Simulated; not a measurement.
**Single-point calculation of Pt**

System: Pt (P2₁/m, 2 atoms in the cell).
Method: DFT LDA, scalar-relativistic, plane waves, PAW, no spin polarisation.

The structure derives from a Materials Project entry. Figures and captions count atoms from 1; the log counts them from 0 in places.

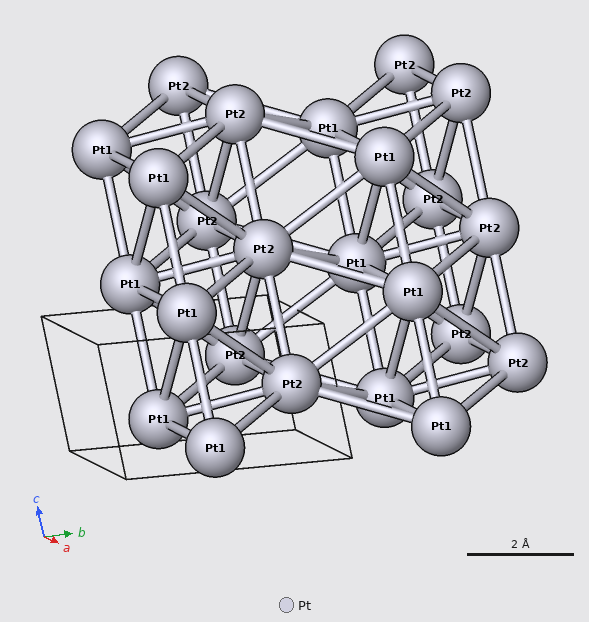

**Figure 1.** The structure (ball-and-stick view of the cell of the calculation, set on other vectors, repeated 2 × 2 × 3, seen slightly off an axis; atoms are numbered from 1 in the order of the input).

Input:
```yaml
crystal:
  lattice:
    - [2.7081940711, 0.0, 0.0]
    - [-1.3540970355, 2.3453648639, 0.0]
    - [0.0, 0.0, 4.6773974959]
  atoms:
    - { symbol: Pt, position: [0.6443496133, 0.3943046569, 0.75] }
    - { symbol: Pt, position: [0.3556503867, 0.6056953431, 0.25] }
basis:
  ecutwfc: 420
kpoints:
  mp_grid: { grid: [18, 18, 10] }
hamiltonian:
  xc: lda
scf:
  occupations: { method: gaussian, width: 0.15 }
output:
  forces: true
  stress: true
  eigenvalues: true
  write_density: true
  write_potential: true
  elf: true
  volumetric_format: npy
```

Run on 1 thread of AMD EPYC (Zen 3), 32 GiB of memory available, shared host.

Command:
```bash
dft run input.yaml --threads 1 --pin off --max-ram 2048MiB --backend cpu --events-out ev --progress --plain --runs-dir out
```

What the program printed:
```
Engine: dft, x86_64-unknown-linux-gnu
Pseudopotentials: kind: paw
Pseudopotential: Pt, paw, valence charge 18, recommended cutoff 420 eV (normal), Pt.paw
Functional definition: SPW92
  exchange = slater_x
  correlation = pw_c
Crystal: 2 atoms, lattice volume = 29.709 Å³
Basis set: ecut = 420 eV, 597 PW (Γ)
Bands: 22, of which v1, the nominal top of the filled ones, is band 18 counted from 1 (17 counted from 0)
Symmetry: 4 space group operations
Space group: P21/m (ITA 11), of the structure as read, at distance tolerance 3.1e-5 Å
k-points: 984 of 3240
Non-local potential: Pt, projectors of the file, l = 0: 3, l = 1: 2, l = 2: 2, l = 3: 1
PAW form: soft (Blöchl's): semilocal exchange-correlation on the pseudo side does not see the compensation charge
PAW frozen core: Pt, regenerated for the run's functional, and the local potential with it (the file was generated under x = pbe(κ = 0.804, μ = 0.2195149727645171), c = pbe(β = 0.06672455060314922))
PAW one-centre angular grid: Pt, 590 points (default); XC on 64 Gauss nodes
Initial density: superposition of atomic densities (neutral atoms: chi_scale 0, normalization atom), corrected by the library's trained network
Initial wavefunctions: pseudopotential atomic-orbital guess
Functional: x = slater, c = lda
SCF iter   1: F=—  HF=-24489.818983 eV  |F-HF|=—  |Δ(HF+E_count)|=         —  Δρ=1.02e-2  dr2=1.22e-2  ethr=1.77e-3  ⟨swp⟩=4.9  Hψ=83503  notcnv=0
preconditioner: auto → Kerker (q_TF=auto, 2.817 Å⁻¹)  [metal: Δε(μ)=0.002 eV  Ē_g=9.610 eV  σ=0.150 eV  W_gap=0.01  n_scr=10 (ndim 8)  ℏωp=30.5 eV  f_vac=0.000  D(μ)=2.57/eV (n_scr^D=34)]
SCF iter   2: F=—  HF=-24489.817884 eV  |F-HF|=—  |Δ(HF+E_count)|=   1.10e-3  Δρ=5.12e-3  dr2=3.03e-3  ethr=3.40e-5  ⟨swp⟩=2.1  Hψ=35270  notcnv=0
SCF iter   3: F=—  HF=-24489.817090 eV  |F-HF|=—  |Δ(HF+E_count)|=   7.94e-4  Δρ=5.73e-4  dr2=4.09e-5  ethr=8.41e-6  ⟨swp⟩=2.3  Hψ=32449  notcnv=0
SCF iter   4: F=—  HF=-24489.817088 eV  |F-HF|=—  |Δ(HF+E_count)|=   1.87e-6  Δρ=8.81e-5  dr2=1.81e-6  ethr=1.14e-7  ⟨swp⟩=2.4  Hψ=36516  notcnv=0
iter 5 did not close the SCF: its close was put off for the readings that it lacked (scf_convergence_deferred on its scf_iter line)
SCF iter   5: F=-24489.817088 eV  HF=-24489.817088 eV  |F-HF|=3.54e-8  |Δ(HF+E_count)|=   3.10e-7  Δρ=2.16e-5  dr2=9.19e-8  ethr=5.02e-9  ⟨swp⟩=2.0  Hψ=32162  notcnv=0
SCF iter   6: F=-24489.817088 eV  HF=-24489.817088 eV  |F-HF|=8.37e-10  |Δ(HF+E_count)|=   2.09e-8  Δρ=5.22e-6  dr2=4.29e-9  ethr=2.55e-10  ⟨swp⟩=5.5  Hψ=123316  notcnv=0
SCF 1 converged in 6 iterations: F = -24489.817088 eV  dr2 = 4.29e-9
  greatest PAW one-centre occupation: 1.000 electrons in one spin orbital (limit 2), on the Pt atom at site 1 (counted from 0), in its partial waves of l = 0
SCF converged after 6 iterations
Free energy (F): -24489.817088 eV
Harris-Foulkes:  -24489.817088 eV  (|F-HF|=8.37e-10)
Internal energy: -24489.787730 eV  (E = F + TS)
E sigma→0 (E₀):  -24489.802409 eV
Entropy (-TS):   -0.029357 eV (-14.679 meV/atom)
Fermi energy:    23.486984 eV
--- Per-component energies (eV) ---
  E_band       = -257.243076
  E_kinetic    = 1279.320718
  E_local      = -2914.229714  (includes V_loc(G=0)·N_el)
  E_nonlocal   = 413.831056
  E_hartree    = 1080.498141
  E_xc         = -521.944826
  E_vxc        = -606.995567  (∫ρ·V_xc dr)
  E_paw        = -18355.541290  (= ΣΔE_a)
  E_vpaw       = -590.164294  (= ΣTr[D̂ρ^β])
  E_aug_tail   = 0.000336  (compensation charges beyond the density's cutoff)
  E_ewald      = -5472.649891
  E_core_change = 0.927739  (= ΣΔE_core)
  E_smearing   = -0.029357  (= −TS)
  E_closure    = 0.000000  (closes the sum)
  Σ components = -24489.817088   (vs F -24489.817088, Δ=0.00e0)
--- Forces (eV/Å), atoms counted from 1 ---
  atom   1  Pt     0.44787854    -0.05540210     0.00000000
  atom   2  Pt    -0.44787854     0.05540210    -0.00000000
  max |Σ_I F_I| component: 0.00e0 eV/Å
--- Stress (GPa, compression-positive) ---
        0.777150      -1.851482      -0.000000
       -1.851482      -0.687736       0.000000
       -0.000000       0.000000       8.138614
  P = ⅓ Tr σ = 2.7427 GPa (27.427 kbar)
--- Band table (eV; the first three rows and the last of 984) ---
  k-point 0: bands = ["-75.1967", "-75.1626", "-29.5152", "-29.1840", "-29.1026", "-29.0718", "-29.0662", "-29.0031", "13.0472", "15.8365", "18.6110", "19.6427", "19.8972", "19.9137", "20.3692", "20.9496", "22.2819", "22.4319", "22.5100", "23.6010", "28.7825", "38.5076"]
  k-point 1: bands = ["-75.1959", "-75.1634", "-29.5038", "-29.1838", "-29.1038", "-29.0716", "-29.0665", "-29.0139", "13.1404", "15.8203", "18.6018", "19.6443", "19.8707", "19.8848", "20.3393", "21.0040", "22.1191", "22.3232", "22.4692", "23.5476", "29.3358", "38.4371"]
  k-point 2: bands = ["-75.1935", "-75.1659", "-29.4705", "-29.1846", "-29.1074", "-29.0711", "-29.0684", "-29.0430", "13.4120", "15.7595", "18.5825", "19.6564", "19.8042", "19.8128", "20.2566", "20.9307", "21.4996", "22.4292", "22.5543", "23.3893", "30.6776", "38.1877"]
  k-point 983: bands = ["-75.1483", "-75.1483", "-29.6526", "-29.6526", "-29.1902", "-29.1902", "-29.1504", "-29.1504", "16.1299", "16.1299", "17.5439", "17.5439", "21.5355", "21.5355", "23.8525", "23.8525", "23.9359", "23.9359", "23.9941", "23.9941", "30.8408", "30.8408"]
```

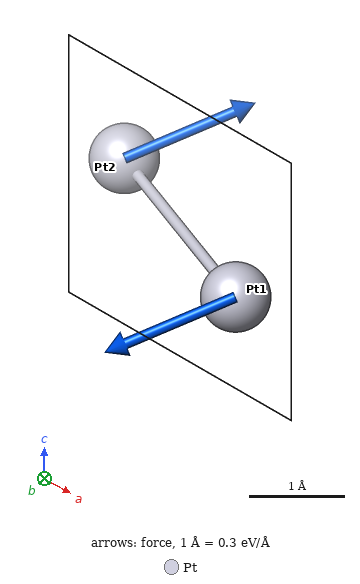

**Figure 2.** Forces on the atoms as blue arrows (ball-and-stick view of the cell of the calculation, set on other vectors, along the b axis; atoms are numbered from 1 in the order of the input). The largest act on Pt1, Pt2 (0.45 eV/Å). The geometry is not a stationary point of this energy.

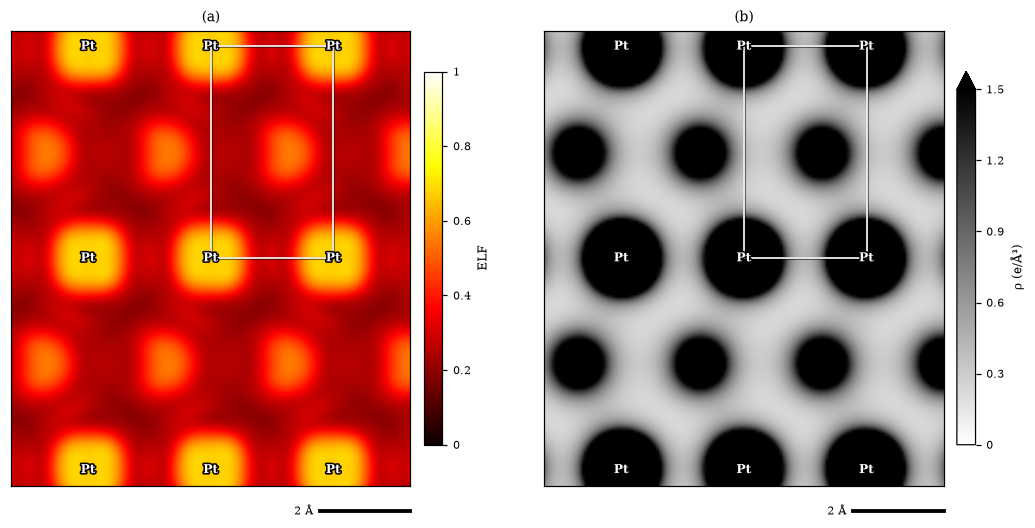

**Figure 3.** (a) ELF; (b) valence pseudo-density on the (001) plane of the conventional cell. Atoms in the plane: Pt. Pt–Pt (2.71 Å): ρ at the midpoint is about 0.43 e/Å³; the ELF is about 0.30 at the midpoint (no shared electron pair). Away from the nuclei the density in this plane falls to 0.23 e/Å³ at its lowest. The strong features right at Pt lie inside the PAW spheres (semicore, d or f shells) and say nothing about bonding. In a PAW calculation such maps are meaningful between the atoms, not at the nuclei.

Key numbers:

```json
{"quantity": "outcome", "value": "converged"}
{"quantity": "space group (tolerance 0.01 Å)", "value": "P2₁/m (11)"}
{"quantity": "electrons treated", "value": "36"}
{"quantity": "free energy", "value": "−24489.8171 eV"}
{"quantity": "Fermi energy", "value": "23.487 eV"}
{"quantity": "gap on the k-point mesh", "value": "none (metallic)"}
{"quantity": "pressure", "value": "2.74 GPa"}
{"quantity": "largest force (length of the vector)", "value": "0.451 eV/Å"}
{"quantity": "wall time", "value": "27 s"}
{"quantity": "peak memory", "value": "0.75 GiB"}
```

Notes:

Spin–orbit coupling is left out, which matters for Pt.
